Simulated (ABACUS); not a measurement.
# Li: band-structure run

- system: Li (1 atom in the cell)
- method: Kohn-Sham DFT of a periodic cell, OLYP, PseudoDojo NC SR 0.5 PBE standard, no spin polarisation (ABACUS 3.10.1)

The structure derives from an entry of the Crystallography Open Database. It belongs to a series of runs on one base structure; here: bands on the converged density.

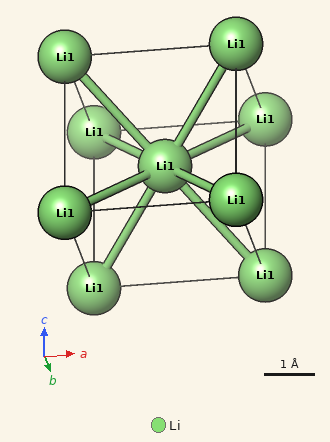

*The input geometry (ball-and-stick view of the cell 2 times as large as that of the calculation, set on its symmetry axes, seen at an oblique angle; atoms are numbered from 1 in the order of the input).*

Near neighbours in the crystal (not all of them lie inside the picture): Li has 8 Li at 3.04 Å.

## Input file
```
INPUT_PARAMETERS
suffix              Li
calculation         nscf
basis_type          pw
pseudo_dir          ./
symmetry            -1
dft_functional      GGA_X_OPTX+GGA_C_LYP
ecutwfc             74.0
pseudo_rcut         10
nspin               1
nbands              12
ks_solver           dav
smearing_method     fd
smearing_sigma      0.00367493
scf_thr             1e-08
scf_nmax            100
mixing_type         broyden
mixing_beta         0.7
init_chg            file
pw_diag_thr         1e-07
out_band            1
kpar                4
```

## File STRU
```
ATOMIC_SPECIES
Li 6.9400 Li.upf

LATTICE_CONSTANT
1.8897261246

LATTICE_VECTORS
1.7546500000 1.7546500000 1.7546500000
-1.7546500000 1.7546500000 1.7546500000
-1.7546500000 -1.7546500000 1.7546500000

ATOMIC_POSITIONS
Direct

Li
0.0
1
0.0000000000 0.0000000000 0.0000000000 1 1 1
```

## File KPT
```
K_POINTS
8
Line
0.00000000 0.00000000 0.00000000 10 // G
-0.50000000 -0.50000000 -0.50000000 10 // H
0.00000000 0.00000000 -0.50000000 10 // N
0.00000000 0.00000000 0.00000000 10 // G
-0.25000000 0.25000000 -0.25000000 10 // P
-0.50000000 -0.50000000 -0.50000000 1 // H
-0.25000000 0.25000000 -0.25000000 10 // P
0.00000000 0.00000000 -0.50000000 1 // N
```

Machine: 4 threads of Intel Xeon (Sapphire Rapids), 16 GiB of memory available, shared host.

Launched with:
```bash
OMP_NUM_THREADS=1 mpirun -np 4 abacus > log
```

## Log
```
ABACUS v3.10.1

               Atomic-orbital Based Ab-initio Computation at UStc

 ------------------------------------------------------------------------------------

 READING GENERAL INFORMATION
                           global_out_dir = OUT.Li/
                           global_in_card = INPUT
                               pseudo_dir = ./
                              orbital_dir =
                                    DSIZE = 4
                                    GSIZE = 1

 READING UNITCELL INFORMATION
                                    ntype = 1
                  lattice constant (Bohr) = 1.88973
              lattice constant (Angstrom) = 1

 READING ATOM TYPE 1
                               atom label = Li
                      L=0, number of zeta = 1
                      L=1, number of zeta = 1
                      L=2, number of zeta = 1
             number of atom for this type = 1

                        TOTAL ATOM NUMBER = 1
DIRECT COORDINATES
    atom                   x                   y                   z     mag                  vx                  vy                  vz
taud_Li1            0.0000000000        0.0000000000        0.0000000000  0.0000        0.0000000000        0.0000000000        0.0000000000

                          Volume (Bohr^3) = 145.824
                             Volume (A^3) = 21.6088

 Lattice vectors: (Cartesian coordinate: in unit of a_0)
             +1.75465            +1.75465            +1.75465
             -1.75465            +1.75465            +1.75465
             -1.75465            -1.75465            +1.75465
 Reciprocal vectors: (Cartesian coordinate: in unit of 2 pi/a_0)
            +0.284957                  -0           +0.284957
            -0.284957           +0.284957                  -0
                   +0           -0.284957           +0.284957
 The esolver type has been set to : ksdft_pw

                PAO radial cut off (Bohr) = 10

 Read in pseudopotential file is Li.upf
                     pseudopotential type = NC
          exchange-correlation functional = PBE
                 nonlocal core correction = 0
                        valence electrons = 3
                                     lmax = 1
                           number of zeta = 2
                     number of projectors = 4
                           L of projector = 0
                           L of projector = 0
                           L of projector = 1
                           L of projector = 1
 XC functional updated to : GGA_X_OPTX+GGA_C_LYP
          exchange-correlation functional = GGA_X_OPTX+GGA_C_LYP
     initial pseudo atomic orbital number = 2

 SETUP THE ELECTRONS NUMBER
            electron number of element Li = 3
      total electron number of element Li = 3
            AUTOSET number of electrons:  = 3
                           occupied bands = 2
                                   NBANDS = 12
                                   NLOCAL = 9

%%%%%%%%%%%%%%%%%%%%%%%%%%%%%%%%%%%%%%%%%%%%%%%%%%%%%%%%%%%%%%%%%%%%%%%%%%%%%%%%%%%%%%%%%%%%%%%%%%%%%%%%%%
 Warning: the number of valence electrons in pseudopotential > 1 for Li: [He] 2s1
 Pseudopotentials with additional electrons can yield (more) accurate outcomes, but may be less efficient.
 If you're confident that your chosen pseudopotential is appropriate, you can safely ignore this warning.
%%%%%%%%%%%%%%%%%%%%%%%%%%%%%%%%%%%%%%%%%%%%%%%%%%%%%%%%%%%%%%%%%%%%%%%%%%%%%%%%%%%%%%%%%%%%%%%%%%%%%%%%%%

 SETUP THE PLANE WAVE BASIS
 energy cutoff for charge/potential (unit:Ry) = 296
            fft grid for charge/potential = [ 32, 32, 32 ]
                        fft grid division = [ 1, 1, 1 ]
        big fft grid for charge/potential = [ 32, 32, 32 ]
                                     nbxx = 32768
                                     nrxx = 32768

 SETUP PLANE WAVES FOR CHARGE/POTENTIAL
                    number of plane waves = 12527
                         number of sticks = 731

 PARALLEL PW FOR CHARGE/POTENTIAL
     PROC   COLUMNS(POT)             PW
        1            731          12527
 --------------- sum -------------------
        1            731          12527
                            number of |g| = 153
                                  max |g| = 26.6338
                                  min |g| = 0

----------- Double Check Mixing Parameters Begin ------------
mixing_type: broyden
mixing_beta: 0.7
mixing_gg0: 1
mixing_gg0_min: 0.1
mixing_ndim: 8
----------- Double Check Mixing Parameters End ------------

 SETUP K-POINTS
                                    nspin = 1
                                   nkstot = 62
K-POINTS DIRECT COORDINATES
 KPOINTS    DIRECT_X    DIRECT_Y    DIRECT_Z  WEIGHT
       1  0.00000000  0.00000000  0.00000000  1.0000
       2 -0.05000000 -0.05000000 -0.05000000  1.0000
       3 -0.10000000 -0.10000000 -0.10000000  1.0000
       4 -0.15000000 -0.15000000 -0.15000000  1.0000
       5 -0.20000000 -0.20000000 -0.20000000  1.0000
       6 -0.25000000 -0.25000000 -0.25000000  1.0000
       7 -0.30000000 -0.30000000 -0.30000000  1.0000
       8 -0.35000000 -0.35000000 -0.35000000  1.0000
       9 -0.40000000 -0.40000000 -0.40000000  1.0000
      10 -0.45000000 -0.45000000 -0.45000000  1.0000
      11 -0.50000000 -0.50000000 -0.50000000  1.0000
      12 -0.45000000 -0.45000000 -0.50000000  1.0000
      13 -0.40000000 -0.40000000 -0.50000000  1.0000
      14 -0.35000000 -0.35000000 -0.50000000  1.0000
      15 -0.30000000 -0.30000000 -0.50000000  1.0000
      16 -0.25000000 -0.25000000 -0.50000000  1.0000
      17 -0.20000000 -0.20000000 -0.50000000  1.0000
      18 -0.15000000 -0.15000000 -0.50000000  1.0000
      19 -0.10000000 -0.10000000 -0.50000000  1.0000
      20 -0.05000000 -0.05000000 -0.50000000  1.0000
      21  0.00000000  0.00000000 -0.50000000  1.0000
      22  0.00000000  0.00000000 -0.45000000  1.0000
      23  0.00000000  0.00000000 -0.40000000  1.0000
      24  0.00000000  0.00000000 -0.35000000  1.0000
      25  0.00000000  0.00000000 -0.30000000  1.0000
      26  0.00000000  0.00000000 -0.25000000  1.0000
      27  0.00000000  0.00000000 -0.20000000  1.0000
      28  0.00000000  0.00000000 -0.15000000  1.0000
      29  0.00000000  0.00000000 -0.10000000  1.0000
      30  0.00000000  0.00000000 -0.05000000  1.0000
[... 32 further k points ...]

           k-point number in this process = 16
       minimum distributed K point number = 15

[... K-POINTS CARTESIAN COORDINATES: 16 rows ...]

[... K-POINTS DIRECT COORDINATES: 16 rows ...]

 SETUP PLANE WAVES FOR WAVE FUNCTIONS
     energy cutoff for wavefunc (unit:Ry) = 74
              fft grid for wave functions = [ 32, 32, 32 ]
                    number of plane waves = 2123
                         number of sticks = 221

 PARALLEL PW FOR WAVE FUNCTIONS
     PROC   COLUMNS(POT)             PW
        1            221           2123
 --------------- sum -------------------
        1            221           2123

 SETUP NONLOCAL PSEUDOPOTENTIALS IN PLANE WAVE BASIS
 Li non-local projectors:
 projector 1 L=0
 projector 2 L=0
 projector 3 L=1
 projector 4 L=1
      TOTAL NUMBER OF NONLOCAL PROJECTORS = 8

 Init Non-Local PseudoPotential table :
 Init Non-Local-Pseudopotential done.

                                     npwx = 1589

 Make real space PAO into reciprocal space.
       max mesh points in Pseudopotential = 1001
     dq(describe PAO in reciprocal space) = 0.01
                                    max q = 1037

 number of pseudo atomic orbitals for Li is 2
WARNING: norm of atomic wavefunction # 2 of atomic type Li is 0.997717, renormalized

 -------------------------------------------
 NONSELF-CONSISTENT
 -------------------------------------------
                                 init_chg = file
 try to read charge from file
 Read in the charge density: OUT.Li//Li-CHARGE-DENSITY.restart

 PW ALGORITHM --------------- ION=   1  ELEC=   1--------------------------------
 k(1/62) Iter steps (avg)=13 threshold=1e-07
 k(2/62) Iter steps (avg)=13 threshold=1e-07
 k(3/62) Iter steps (avg)=14 threshold=1e-07
 k(4/62) Iter steps (avg)=14 threshold=1e-07
 k(5/62) Iter steps (avg)=15 threshold=1e-07
 k(6/62) Iter steps (avg)=21 threshold=1e-07
 k(7/62) Iter steps (avg)=15 threshold=1e-07
 k(8/62) Iter steps (avg)=15 threshold=1e-07
 k(9/62) Iter steps (avg)=14 threshold=1e-07
 k(10/62) Iter steps (avg)=14 threshold=1e-07
 k(11/62) Iter steps (avg)=14 threshold=1e-07
 k(12/62) Iter steps (avg)=15 threshold=1e-07
 k(13/62) Iter steps (avg)=14 threshold=1e-07
 k(14/62) Iter steps (avg)=15 threshold=1e-07
 k(15/62) Iter steps (avg)=13 threshold=1e-07
 k(16/62) Iter steps (avg)=14 threshold=1e-07
[... levels at 16 k points of this process ...]

 Density error is 0.00000000000
                          Error Threshold = 1.00000000000e-07
----------------------------------------------------------
     Energy           Rydberg                 eV
----------------------------------------------------------
 E_KohnSham     -14.4762661438       -196.9597053197
 E_KS(sigma->0) -14.4761973693       -196.9587695948
 E_Harris       -14.4762661438       -196.9597053197
 E_band         -6.8306922096        -92.9363353349
 E_one_elec     -9.8034147060        -133.3822998592
 E_Hartree      3.6569787702         49.7557487391
 E_xc           -3.3907604901        -46.1336632185
 E_Ewald        -4.9389321688        -67.1976195312
 E_entropy(-TS) -0.0001375490        -0.0018714499
 E_descf        0.0000000000         0.0000000000
 E_exx          0.0000000000         0.0000000000
 E_Fermi        0.1240545460         1.6878486882
----------------------------------------------------------

 charge density convergence is achieved
 final etot is -196.95970532 eV
 EFERMI = 1.6878486882 eV

 STATE ENERGY(eV) AND OCCUPATIONS    NSPIN == 1
 1/16 kpoint (Cartesian) = 0.0000 0.0000 0.0000 (1553 pws)
       1       -46.1889      0.0322581
       2       -2.47172      0.0322581
       3        15.1269        0.00000
       4        15.1269        0.00000
       5        15.1269        0.00000
       6        19.6620        0.00000
       7        19.6620        0.00000
       8        19.6620        0.00000
       9        20.5568        0.00000
      10        20.5568        0.00000
      11        20.8439        0.00000
      12        20.8439        0.00000

 2/16 kpoint (Cartesian) = 0.0000 0.0000 -0.028496 (1545 pws)
       1       -46.1882      0.0322581
       2       -2.37839      0.0322581
       3        14.6220        0.00000
       4        14.6220        0.00000
       5        14.8975        0.00000
       6        18.3779        0.00000
       7        19.0211        0.00000
       8        19.0211        0.00000
       9        19.7839        0.00000
      10        21.0229        0.00000
      11        22.3490        0.00000
      12        22.3490        0.00000

 3/16 kpoint (Cartesian) = 0.0000 0.0000 -0.056991 (1537 pws)
       1       -46.1863      0.0322581
       2       -2.09762      0.0322581
       3        13.3793        0.00000
       4        13.3793        0.00000
       5        14.3951        0.00000
       6        16.3055        0.00000
       7        18.8684        0.00000
       8        18.8684        0.00000
       9        20.1496        0.00000
      10        22.2139        0.00000
      11        24.8216        0.00000
      12        24.8217        0.00000

 4/16 kpoint (Cartesian) = 0.0000 0.0000 -0.085487 (1557 pws)
       1       -46.1833      0.0322581
       2       -1.62716      0.0322581
       3        11.9167        0.00000
       4        11.9167        0.00000
       5        13.8766        0.00000
       6        14.4756        0.00000
       7        19.2616        0.00000
       8        19.2616        0.00000
       9        20.7590        0.00000
      10        23.7730        0.00000
      11        27.2887        0.00000
      12        27.6825        0.00000

 5/16 kpoint (Cartesian) = 0.0000 0.0000 -0.11398 (1569 pws)
       1       -46.1798      0.0322581
       2      -0.963487      0.0322581
       3        10.5168    6.62785e-79
       4        10.5168    6.62785e-79
       5        12.8893        0.00000
       6        13.4615        0.00000
       7        20.0069        0.00000
       8        20.0069        0.00000
       9        21.6122        0.00000
      10        24.0120        0.00000
      11        25.9478        0.00000
      12        30.8345        0.00000

 6/16 kpoint (Cartesian) = 0.0000 0.0000 -0.14248 (1589 pws)
       1       -46.1760      0.0322581
       2      -0.102525      0.0322581
       3        9.28146    3.55947e-68
       4        9.28146    3.55947e-68
       5        11.5469    7.47543e-88
       6        13.1737        0.00000
       7        21.0325        0.00000
       8        21.0325        0.00000
       9        21.1497        0.00000
      10        22.7089        0.00000
      11        27.4158        0.00000
      12        34.0685        0.00000

[... levels at 10 further k points ...]

 --------------------------------------------
 !FINAL_ETOT_IS -196.9597053196810 eV
 --------------------------------------------

 Output bands in file: OUT.Li/BANDS_1.dat
```

## Standard output
```
ABACUS v3.10.1

               Atomic-orbital Based Ab-initio Computation at UStc

 dft_functional readin is: GGA_X_OPTX+GGA_C_LYP
 dft_functional in pseudopot file is: PBE
 Please make sure this is what you need

%%%%%%%%%%%%%%%%%%%%%%%%%%%%%%%%%%%%%%%%%%%%%%%%%%%%%%%%%%%%%%%%%%%%%%%%%%%%%%%%%%%%%%%%%%%%%%%%%%%%%%%%%
 Warning: the number of valence electrons in pseudopotential > 1 for Li: [He] 2s1
 Pseudopotentials with additional electrons can yield (more) accurate outcomes, but may be less efficient.
 If you're confident that your chosen pseudopotential is appropriate, you can safely ignore this warning.
%%%%%%%%%%%%%%%%%%%%%%%%%%%%%%%%%%%%%%%%%%%%%%%%%%%%%%%%%%%%%%%%%%%%%%%%%%%%%%%%%%%%%%%%%%%%%%%%%%%%%%%%%

 OPTX untested please test,
 OPTX untested please test, UNIFORM GRID DIM        : 32 * 32 * 32
 UNIFORM GRID DIM(BIG)   : 32 * 32 * 32

 OPTX untested please test,func,idGGA_X_OPTX 110
func,idGGA_C_LYP 131

 ---------------------------------------------------------
 ---------------------------------------------------------
 SPIN    KPOINTS         PROCESSORS  THREADS
 1       62              4           4
 ---------------------------------------------------------
 Use plane wave basis
 ---------------------------------------------------------
 ELEMENT NATOM       XC
 Li      1
 ---------------------------------------------------------
 Initial plane wave basis and FFT box
 ---------------------------------------------------------
 -------------------------------------------
 NONSELF-CONSISTENT :
 -------------------------------------------
 START CHARGE      : file
 ITER       ETOT/eV          EDIFF/eV         DRHO     TIME/s
 DA1     -1.96959705e+02   0.00000000e+00   0.0000e+00   0.86
```

## Results in brief

```csv
quantity,value
outcome,converged
space group (tolerance 0.01 Å),Im-3m (229)
electrons treated,3
Fermi energy of the self-consistent step,1.015 eV
wall time,1.2 s (CPU time 4.3 s)
peak memory,0.36 GiB
```
